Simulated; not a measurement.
System: CsO, space group Immm (No. 71).

Starting cell:
```xyz
4
Lattice="-2.1610 3.2150 3.7585 2.1610 -3.2150 3.7585 2.1610 3.2150 -3.7585" Properties=species:S:1:pos:R:3 pbc="T T T"
Cs    0.0000    0.0000    1.8793
Cs    0.0000    0.0000    5.6378
O     0.0000    3.9866    0.0000
O     0.0000    2.4434    0.0000
```

Computed with an electronic-structure code: all atoms of one element of a crystal moved along a line, all else fixed, by plane-wave density functional theory with PAW datasets, free energies less that of the undisturbed cell, pressure positive in compression; scalar-relativistic. Level: r2SCAN, no spin polarisation.

| setting | value |
| --- | --- |
| wave cutoff | 500 eV |
| k mesh | 8×8×8 |
| occupations | Gaussian |
| smearing width | 0.05 eV |
| k shift | (0, 0, 0) (mesh steps) |
| start | as given |
| moved element | Cs |
| direction | (0.5774, 0.5774, 0.5774) (Cartesian unit vector) |

The points at displacement −0.225, −0.075, 0.15 and 0.3 follow from computed ones by symmetry.

Describe the result: the energy change, force along the direction (sum over moved atoms), pressure and gap on the k mesh against displacement. The displacement takes the values −0.3000, −0.2250, −0.1500, −0.0750, 0.0000, 0.0750, 0.1125, 0.1500, 0.1875, 0.2250, 0.2625, 0.3000 Å.

The energy rises on both sides of the starting structure, which is therefore a minimum along this path. The energy change is 0.1380 eV/cell at displacement −0.3000 Å and 0.1380 eV/cell at 0.3000 Å; the lowest computed point is at displacement 0.0000 Å (0.0000 eV/cell), and no other minimum shows. The force along the direction (sum over moved atoms) falls from 0.98 eV/Å at displacement −0.3000 Å to −0.98 eV/Å at 0.3000 Å, and changes sign near 0.000 Å. The pressure goes from 0.267 GPa at displacement −0.3000 Å to 0.267 GPa at 0.3000 Å, not monotonically, with a low of −0.555 GPa at 0.0000 Å, and changes sign near −0.245 Å and 0.247 Å.

```
displacement (Å)  energy change (eV/cell)  force along the direction (sum over moved atoms) (eV/Å)  pressure (GPa)  gap on the k mesh (eV)
         -0.3000                   0.1380                                                     0.98           0.267                   2.246
         -0.2250                   0.0755                                                     0.70          -0.097                   2.234
         -0.1500                   0.0329                                                     0.45          -0.353                   2.227
         -0.0750                   0.0081                                                     0.22          -0.505                   2.223
          0.0000                   0.0000                                                     0.00          -0.555                   2.222
          0.0750                   0.0081                                                    -0.22          -0.505                   2.223
          0.1125                   0.0184                                                    -0.33          -0.442                   2.225
          0.1500                   0.0329                                                    -0.45          -0.353                   2.227
          0.1875                   0.0519                                                    -0.57          -0.238                   2.230
          0.2250                   0.0755                                                    -0.70          -0.097                   2.234
          0.2625                   0.1041                                                    -0.83           0.071                   2.239
          0.3000                   0.1380                                                    -0.98           0.267                   2.246
```

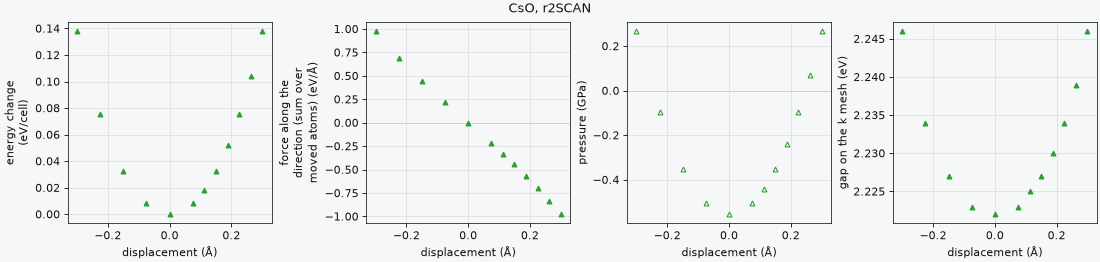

Limits of the calculation: reference crystal is not relaxed.

Cost: 8 of the runs behind this (r2SCAN single point; inputs of 4 atoms) took 34 s to 2.1 min of wall time each (median 2.1 min), on one thread of Arm Neoverse V1. Launch command: `dft run input.yaml --threads 1 --pin off --max-ram 2560MiB --backend cpu --events-out ev --progress --plain --runs-dir out`. The hosts were shared with other jobs. The program was a development build.
